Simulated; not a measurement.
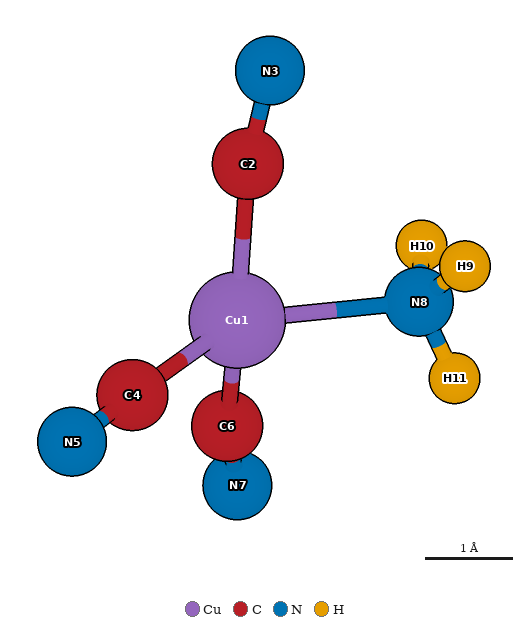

The structure (ball-and-stick view, seen at a tilt; atoms are numbered from 1 in the order of the input). Sticks mark near contacts. Bond lengths as drawn: Cu–N 2.16 Å, C–Cu 1.95 to 1.96 Å, C–N 1.17 Å and H–N 1.02 Å.

C3H3CuN4: single-point calculation

- system: C3H3CuN4, multiplicity 3
- method: UKS PBE0-D4/def2-TZVPD

The geometry comes from this level: r2SCAN-D4/def2-SVPD.

Output
```
Functional definition: PBE0
  name "PBE0"
  cite "Adamo & Barone, J. Chem. Phys. 110, 6158 (1999) doi:10.1063/1.478522"
  cite "Perdew, Burke & Ernzerhof, Phys. Rev. Lett. 77, 3865 (1996) doi:10.1103/PhysRevLett.77.3865"
  parent pbe
  parameter a = 0.25
  parameter kappa = 0.804
  parameter beta = 0.06672455060314922
  exchange = (1 - a)*pbe_x(kappa = kappa, mu = beta*pi^2/3) + a*exact_x
  correlation = pbe_c(beta = beta)
these checks for a lower state are left out or cut short: starts
1939 factors; their error is unknown
mean field evaluation 1: about -53720.9459 eV, gradient 8.0e1 eV
mean field evaluation 2: about -53584.9974 eV, gradient 2.2e2 eV
mean field evaluation 4: about -53739.3334 eV, gradient 2.4e1 eV
mean field evaluation 8: about -53741.6574 eV, gradient 1.2e0 eV
mean field evaluation 16: about -53741.6960 eV, gradient 5.6e-2 eV
mean field evaluation 32: about -53741.9075 eV, gradient 4.6e-1 eV
mean field -53741.98161385 eV, -1974.9813966853 hartree, gradient 6.5e-6 eV, S^2 2.013059; 0 other end points of the search recorded, 0 dependent functions left out
reference -53741.98166668 eV, -1974.9813986269 hartree; 40, 38 occupied and 294, 296 virtual orbitals, 1939 factors
Total energy: -53742.23094661 eV, -1974.9905594955 hartree
Checks for a lower state left out: starts
```

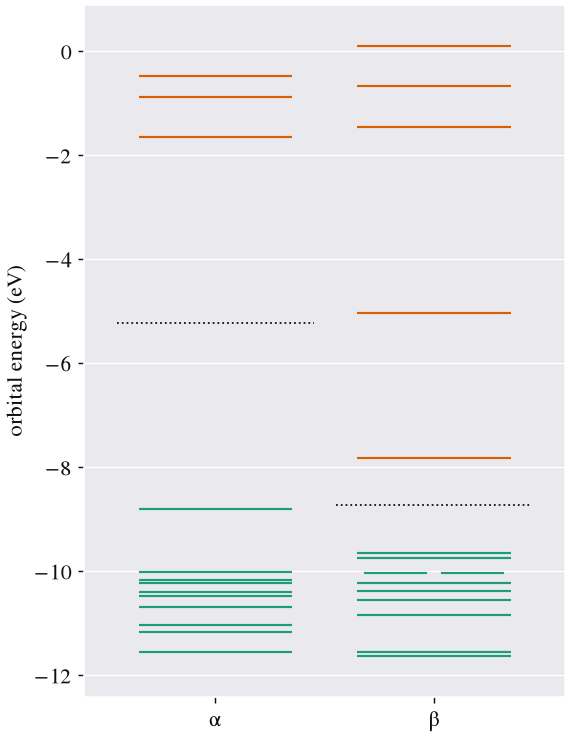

Orbital energies near the frontier for α and β spins; the dotted line parts filled from empty levels, and levels within 0.02 eV of each other stand side by side. α: highest filled −8.80 eV, lowest empty −1.65 eV, 7.15 eV apart; β: highest filled −9.64 eV, lowest empty −7.82 eV, 1.82 eV apart.

This output came from the following input.

The input
```yaml
crystal:
  periodic: [false, false, false]
  atoms:
    - {symbol: Cu, position_ang: [-0.004166, 0.560775, -0.237276]}
    - {symbol: C, position_ang: [1.889591, 0.304697, -0.672037]}
    - {symbol: N, position_ang: [2.993478, -0.031233, -0.877674]}
    - {symbol: C, position_ang: [0.007209, 2.393306, 0.425011]}
    - {symbol: N, position_ang: [0.012850, 3.480757, 0.859776]}
    - {symbol: C, position_ang: [-1.910232, 0.309019, -0.614937]}
    - {symbol: N, position_ang: [-3.020773, -0.024792, -0.785334]}
    - {symbol: N, position_ang: [0.005544, -1.494251, 0.423659]}
    - {symbol: H, position_ang: [0.834221, -1.712627, 0.972170]}
    - {symbol: H, position_ang: [0.034450, -2.052471, -0.426399]}
    - {symbol: H, position_ang: [-0.842192, -1.733180, 0.933021]}
basis:
  gaussian: {orbitals: def2-TZVPD}
magnetization: {spin_polarized: true, initial_magnetization: 2}
hamiltonian: {xc: pbe0, dispersion: d4}
scf: {omitted_lower_state_checks: [starts]}
output: {orbitals: {seedname: orbitals}}
```

Launched with:
```bash
dft run in.yaml --threads 4 --pin off --events-out ev --progress --plain --max-ram 4787MiB
```

Results in brief

```tsv
quantity	value
outcome	converged
total energy	−53742.2309 eV
mean-field energy	−53741.9817 eV
dispersion energy	−0.2493 eV
⟨S²⟩	2.013
SCF solution under orbital rotations	stable
HOMO (either spin)	−8.80 eV
LUMO (either spin)	−7.82 eV
hardware	4 threads of Arm Neoverse V2, 23 GiB of memory available, shared host
wall time	2.2 min (CPU time 8.4 min)
peak memory	1.6 GiB
```
